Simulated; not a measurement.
# The substitutional impurity As_F in MgF2 (P4_2/mnm) at charge 0, part 2 of 2

Aim: the structure, spin and electronic states of As_F in MgF2 (P4_2/mnm) with charge 0. The model is a cell of 72 host atoms with 1 F taken out and 1 As put in.

Plane-wave PAW DFT, PBEsol; relaxation and single points of a defect supercell.

So far: The starting structure; Relaxation, PBEsol.

## 2. Relaxation, PBEsol (continued)

Level of this step: plane-wave PAW DFT, PBEsol; relaxation of all atoms of a defect supercell; PAW set soft_1.

The steps of the relaxation:

```csv
step,energy less that of the first step (eV),largest force component (eV/Å)
1,0.0000,6.6921
2,-3.3292,2.8021
3,-4.9764,0.7193
4,-5.4693,0.2330
5,-5.4906,0.0707
6,-5.4927,0.0092
7,-5.4927,0.0092
```

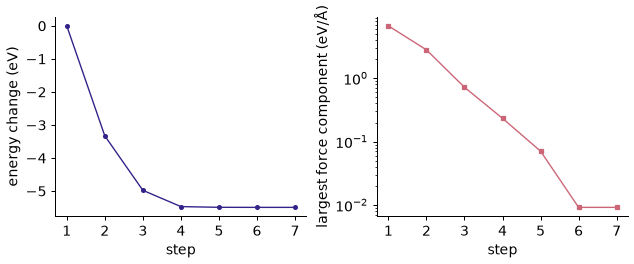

Energy and largest force along the relaxation.

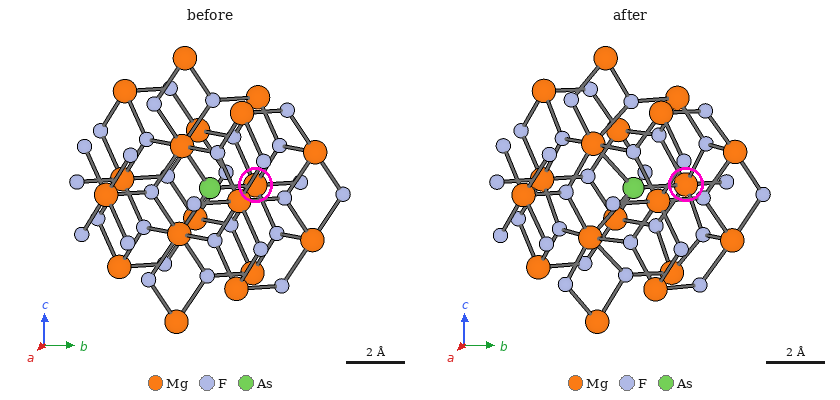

Before and after: the atoms that start within 5 Å of the centre. Mg25, which moves most, is ringed if it is among them.

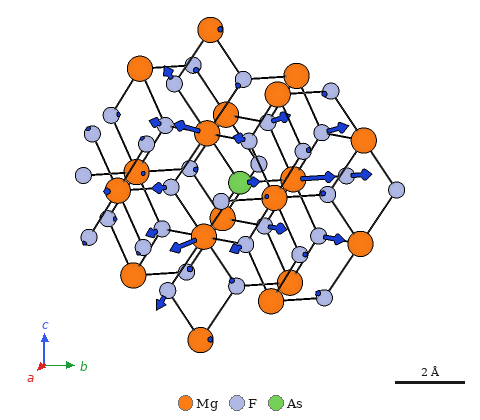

Displacements in the relaxation from the typed sites near the centre, exaggerated, the mean shift taken out; the longest in the cell stands for 0.49 Å.

The atoms that moved most (Å, from the sites as typed, ahead of the random displacement, the mean shift of all atoms taken out):

```csv
atom,dx,dy,dz,length
Mg25,-0.348,0.345,-0.001,0.490
Mg68,0.261,-0.262,0.102,0.384
Mg62,0.260,-0.261,-0.102,0.382
F30,-0.212,0.206,0.000,0.295
F27,-0.180,0.218,-0.053,0.288
F33,-0.181,0.218,0.052,0.288
F35,-0.214,0.176,0.050,0.282
F29,-0.214,0.176,-0.051,0.281
```

The largest force component ends at 0.0092 eV/Å, within the tolerance of 0.02 eV/Å. The energy fell by 5.49 eV, counted from the randomly displaced start.

Neighbours of As28 at the end:

```csv
atom,distance (Å)
Mg25,2.312
Mg68,2.452
Mg62,2.452
F33,2.937
F27,2.939
F35,2.944
F29,2.945
F48,2.953
F71,3.010
F65,3.010
```

## 3. Levels and charges at this geometry

The relaxed structure is kept and the sampling changed to a 2×2×2 shifted mesh. This run also reports how far each state near the gap is spread, and the spin density at the nuclei.

The sampling is now a 2×2×2 shifted mesh.

q0_M2.point/input.yaml reads:

```yaml
crystal:
  checkpoint: "../q0_M2.relax.run"
  host: checkpoint
basis:
  ecutwfc: 420
  xc_grid: 2
hamiltonian:
  xc: pbesol
  pseudopotentials: { kind: paw, paw: { folder: soft_1 }, xc_functional: pbe }
kpoints:
  mp_grid: { grid: [2, 2, 2], shift: [0.5, 0.5, 0.5] }
magnetization:
  spin_polarized: true
  initial_magnetization: 2
  spin_locking: { lock_magnetization: hard }
scf:
  occupations: { method: fermi_dirac, width: 0.01 }
  max_iter: 80
output:
  forces: true
  eigenvalues: true
  charged_corrections:
    epsilon: [2.03, 2.03, 2.06]
    static_epsilon: [5.73, 5.73, 4.84]
    defect_position: [0.401731, 0.598269, 0.5]
  eigenstates: { localisation: true }
  populations: true
  efg: {}
  band_densities: [{ bands: [v1, v1] }, { bands: [c1, c1] }]
  write_density: true
  write_potential: true
  volumetric_format: npy
  elf: true
checkpoint:
  read: "../q0_M2.relax.run"
  write: "../q0_M2.point.run"
  compress: false
  write_wavefunctions: false
  write_every: 100000
```

Command:

```bash
dft run input.yaml --threads 4 --pin off --max-ram 15073MiB --backend cpu --events-out ev --progress --plain --runs-dir out
```

Numbers of over 12 decimals in the logs are rounded to 6 here.

The log of the run:

```text
[...]
crystal.checkpoint: the structure is that of <dir>, a `relax` run, at its step 7: its result, under pbesol at a charge of 0 e; 72 atoms read, 0 with a starting moment; crystal.structure_sha256 for this input is
[...]
Crystal: 72 atoms, lattice volume = 791.292 Å³
Basis set: ecut = 420 eV, 15483 PW (Γ), exchange–correlation on 128×128×128 points (8 copies of the dense FFT grid, shifted against one another)
Bands: 365, of which v1, the nominal top of the filled ones, is band 292 counted from 1 (291 counted from 0)
Symmetry: 1 space group operations
[...]
k-points: 4 of 8 (time reversal used)
[...]
Starting moments: Σ|m| = 2 μB on 72 of 72 sites; this step starts from the density that it was given
[...]
SCF iter   4: F=-88435.862219 eV  HF=-88435.862219 eV  |F-HF|=1.86e-9  |Δ(HF+E_count)|=   8.00e-9  Δρ=5.86e-7 (↑4.88e-7 ↓5.86e-7)  dr2=2.79e-9  dr2_m=8.02e-10  M=2.000 μB ∫|m|=2.052 μB  ethr=9.36e-12  ⟨swp⟩=7.1  Hψ=15578  notcnv=0
SCF 1 converged in 4 iterations: F = -88435.862219 eV  dr2 = 2.79e-9
[...]
SCF converged after 4 iterations
Magnetization: 2.0000 μB (293.0000 up, 291.0000 down)
Absolute magnetization: 2.0441 μB (∫|ρ↑−ρ↓|, with the PAW one-centre terms)
[...]
Per-site moments (μB) at R_I (Å): [(0.00020485, 0.817460), (3.7546847654486542e-6, 0.805845), (0.000323331, 0.819305), [... 69 left out ...]
Free energy (F): -88435.862219 eV
[...]
Internal energy: -88435.862219 eV  (E = F + TS)
E sigma→0 (E₀):  -88435.862219 eV
Fermi energy:    6.678954 (↑ 8.132914, ↓ 6.667571) eV
[...]
--- Forces (eV/Å), atoms counted from 1 ---
  atom   1  Mg    -0.00505794    -0.00157855    -0.00140360
  atom   2  Mg    -0.00162964    -0.00015986    -0.00115227
  [... 6 atoms left out ...]
  atom   9  F      0.00182050     0.00035527    -0.00246458
  [... 5 atoms left out ...]
  atom  15  F      0.00401358     0.00348935     0.00047308
  [... 9 atoms left out ...]
  atom  25  Mg    -0.00959356     0.00356573     0.00097889
  [... 2 atoms left out ...]
  atom  28  As     0.00291929    -0.00107886    -0.00014707
  [... 5 atoms left out ...]
  atom  34  F      0.00421561    -0.00338547    -0.00273420
  [... 13 atoms left out ...]
  atom  48  F     -0.00034033     0.00119516     0.00041372
  [... 13 atoms left out ...]
  atom  62  Mg    -0.00117322    -0.00018438    -0.00359922
  [... 2 atoms left out ...]
  atom  65  F     -0.00352951    -0.00276603     0.00063211
  [... 2 atoms left out ...]
  atom  68  Mg    -0.00185759     0.00167737     0.00363832
  [... 2 atoms left out ...]
  atom  71  F     -0.00545081    -0.00381737    -0.00186939
  [... 1 atom left out ...]
  max |Σ_I F_I| component: 8.57e-6 eV/Å
--- PAW observables at the nuclei: V_zz in 10²¹ V/m², potentials from the cell's mean, atoms counted from 1 ---
  [... 16 lines on atoms farther from the defect left out ...]
  atom   9  F  V_zz =    -4.865719   η = 0.4041   by run symmetry: allowed
            electrostatic potential = -735.830197 V   contact ρ = 3115.079993 e/Å³   contact ρ_s (e/Å³): all electrons +0.261769, valence +0.308352
  [... 10 lines on atoms farther from the defect left out ...]
  atom  15  F  V_zz =    -4.865076   η = 0.4037   by run symmetry: allowed
[...]
atom  25  Mg V_zz =    -3.803813   η = 0.2487   by run symmetry: allowed
[...]
atom  28  As V_zz =   -53.892106   η = 0.0278   by run symmetry: allowed
[...]
atom  34  F  V_zz =    -5.400246   η = 0.5895   by run symmetry: allowed
[...]
atom  48  F  V_zz =    -4.314789   η = 0.7081   by run symmetry: allowed
[...]
atom  62  Mg V_zz =    -1.468689   η = 0.7712   by run symmetry: allowed
[...]
atom  65  F  V_zz =    -4.856855   η = 0.4064   by run symmetry: allowed
[...]
atom  68  Mg V_zz =    -1.481401   η = 0.7659   by run symmetry: allowed
[...]
atom  71  F  V_zz =    -4.856057   η = 0.4065   by run symmetry: allowed
[...]
--- Band table (eV; the first three rows and the last of 8) ---
[...]
[... further k-points left out ...]
--- Löwdin populations: 72 sites ---
  site symbol       q [e]    m [muB]
     0     Mg      8.3452     0.0006
     1     Mg      8.3436     0.0000
  [... 6 atoms left out ...]
     8      F      7.7684     0.0158
  [... 5 atoms left out ...]
    14      F      7.7684     0.0158
  [... 9 atoms left out ...]
    24     Mg      8.3936    -0.0064
  [... 2 atoms left out ...]
    27     As     15.7174     1.7698
  [... 5 atoms left out ...]
    33      F      7.7646     0.0201
  [... 13 atoms left out ...]
    47      F      7.7795     0.0022
  [... 13 atoms left out ...]
    61     Mg      8.3813     0.0100
  [... 2 atoms left out ...]
    64      F      7.7681     0.0163
  [... 2 atoms left out ...]
    67     Mg      8.3814     0.0099
  [... 2 atoms left out ...]
    70      F      7.7681     0.0163
  [... 1 atom left out ...]
  spilling = 0.004261 (of n_electrons = 584.000000)
--- Band densities, each state counted as filled ---
  window                                       electrons  max residual (eV)  cut levels
  bands: [v1, v1]                    1.000000 + 1.000000             1.7e-4           0
  bands: [c1, c1]                    1.000000 + 1.000000             2.0e-4           0
```

The job ended after 3.9 min (4 threads of Arm Neoverse V1, shared host; peak memory 5.4 GiB).

Under PBEsol at a 2×2×2 shifted mesh the largest force component on this structure is 0.01 eV/Å.

States next to the filling edge at the first k-point, on the run's own zero (eigenstates.tsv). The participation number counts the atoms that a state is spread over, of 72; bands count from 0.

```csv
spin,band,energy (eV),occupation,participation,largest share on,share
down,285,2.111,1.00,28.2,F34,0.08
down,286,2.170,1.00,25.9,F29,0.09
down,287,2.191,1.00,23.4,F16,0.09
down,288,2.220,1.00,19.7,F70,0.10
down,289,2.371,1.00,34.6,F36,0.05
down,290,6.163,1.00,3.2,As28,0.54
down,291,7.174,0.00,2.7,As28,0.60
down,292,7.722,0.00,2.3,As28,0.65
down,293,10.123,0.00,69.5,As28,0.02
down,294,11.287,0.00,54.2,F47,0.04
down,295,11.339,0.00,55.9,F17,0.03
up,287,2.173,1.00,27.5,F16,0.07
up,288,2.205,1.00,21.4,F70,0.10
up,289,2.357,1.00,34.8,F36,0.05
up,290,5.664,1.00,3.1,As28,0.54
up,291,5.686,1.00,2.6,As28,0.61
up,292,6.182,1.00,2.1,As28,0.68
up,293,10.088,0.00,70.0,F45,0.02
up,294,11.262,0.00,53.5,F47,0.04
up,295,11.316,0.00,57.1,F17,0.03
up,296,11.417,0.00,57.8,F6,0.03
up,297,12.171,0.00,54.1,F34,0.03
```

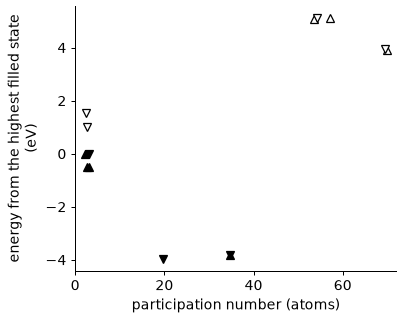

States next to the filling edge at the first k-point: energy against spread. Filled marks are occupied, open marks empty; triangles up and down are the spins.

Under PBEsol at the first k-point of a 2×2×2 shifted mesh, the highest filled state is spin up, spread over 2 of 72 atoms, and the lowest empty one, 0.99 eV above it, is spin down, spread over 3 of 72 atoms.

Löwdin populations of the atoms near the centre, and their excess over far atoms of the same element, which can also hold differences between inequivalent host sites (the log counts sites from 0):

```csv
atom,distance from the centre (Å),electrons,excess
As28,0.17,15.717,-
Mg68,2.33,8.381,0.037
Mg62,2.33,8.381,0.037
Mg25,2.48,8.394,0.049
F48,2.79,7.780,0.003
F9,2.93,7.768,-0.008
F15,2.93,7.768,-0.008
F71,2.93,7.768,-0.008
```

The largest moments in the atoms' spheres: As28 0.64, F34 0.02, F22 0.02, F65 0.02, F71 0.02, F9 0.02 μB.

Contact couplings A = (2/3) μ0 ge μB gN μN ρs / (2S h), for each element's most abundant magnetic isotope:

```csv
atom,isotope,distance from the centre (Å),contact spin density (e/Å³),A (MHz)
F34,19F,3.02,0.329,102.6
F22,19F,3.02,0.327,102.1
As28,75As,0.17,-1.48,-84.1
F65,19F,2.93,0.267,83.3
F71,19F,2.93,0.266,83.0
F9,19F,2.93,0.262,81.6
F15,19F,2.93,0.261,81.3
F66,19F,3.31,0.157,48.8
F12,19F,3.31,0.145,45.2
F35,19F,3.06,0.141,43.9
```

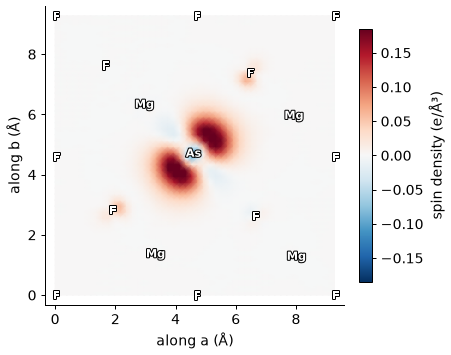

Spin density in the ab plane at fractional z = 0.500, through the centre, with atoms of Mg and F and As within 0.45 Å of it.

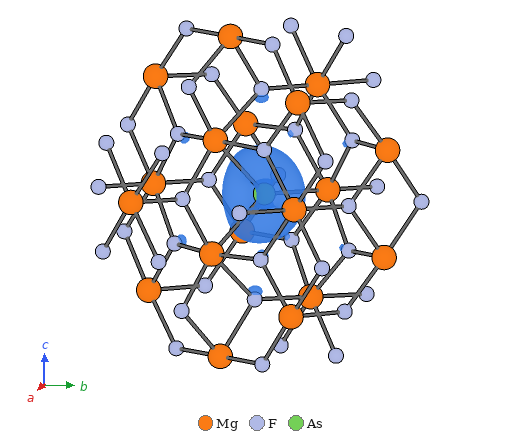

Surfaces of spin density = ±0.084 e/Å³, which hold about 50 % of the integral of its size. The two colours are the two signs. Atoms within 5.5 Å of the centre are drawn.

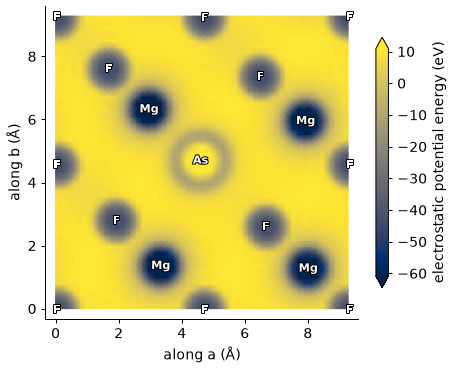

Electrostatic potential energy in the ab plane at fractional z = 0.500, through the centre, with atoms of Mg and F and As within 0.45 Å of it. With pseudopotentials it is smooth inside the atoms' cores, unlike the true potential.

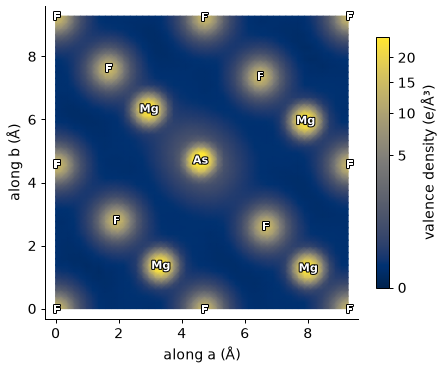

Valence density in the ab plane at fractional z = 0.500, through the centre, with atoms of Mg and F and As within 0.45 Å of it. It is the smooth field of the valence electrons, not physical close to the nuclei. The colour scale is stretched toward low values.

From the caveats of place-levels on the PBEsol run of this state at a 2×2×2 shifted mesh, each cut to its opening words:

- charge 0 (2 μB): its displacements don't fall off away from the defect: farther atoms stand 0.068 Å off the host's places
- charge 0 (2 μB): flagged: stability check not made

## 4. Outcome

```
charge                                                                 : 0
total moment                                                           : 2.00 μB, locked in the input
energy gained in the first finished relaxation of this state as set up : 5.49 eV, from the randomly displaced start
largest displacement from the ideal sites                              : 0.49 Å
neighbours of As28                                                     : Mg 2.31, Mg 2.45, Mg 2.45, F 2.94, F 2.94, F 2.94, F 2.95, F 2.95 Å
move of As28 off its site                                              : 0.17 Å
highest filled state at the first k-point                              : spin up, spread over 2 of 72 atoms
lowest empty state at the first k-point                                : 0.99 eV above it, spin down, spread over 3 of 72 atoms
largest contact hyperfine coupling                                     : 103 MHz (19F, F34)
```

What this shows: At charge 0 the cell relaxes by 5.49 eV from its start (a figure that depends in part on that start) in its first finished relaxation; after the last one (PBEsol) atoms stand up to 0.49 Å from the ideal sites; at the first k-point the highest filled state is spread over 2 of 72 atoms and the lowest empty one lies 0.99 eV above it. place-levels (PBEsol) holds charge 0 at 2 μB (lowest) and 0 μB (0.37 eV over the lowest), and puts (+1/0) at 3.44 eV and (0/−1) at 5.11 eV above the valence top, with a gap of 6.89 eV. The energy fell by 5.493 eV from the randomly displaced start; against the sites as typed, Mg25 ends farthest off, by 0.49 Å, once the mean shift is taken out. Keep in mind: PBEsol makes the gap too small and tends to spread out bound carriers.

[Logs are printed without paths, hosts, clocks, repeated set-up lines and the standing remarks that a program may print on its own settings, such as how far it seeks lower states.]

[Hosts, paths, dates, database ids (printed as entryN), source tags and the programs' standing remarks are cut or masked in the printed files.]

[A defect's name tells the site on which it was built; relaxed atoms can leave that site.]

[For some hosts the program warned that the k-mesh of the response run may be too coarse for force constants and the static dielectric constant; such warnings are not shown here.]
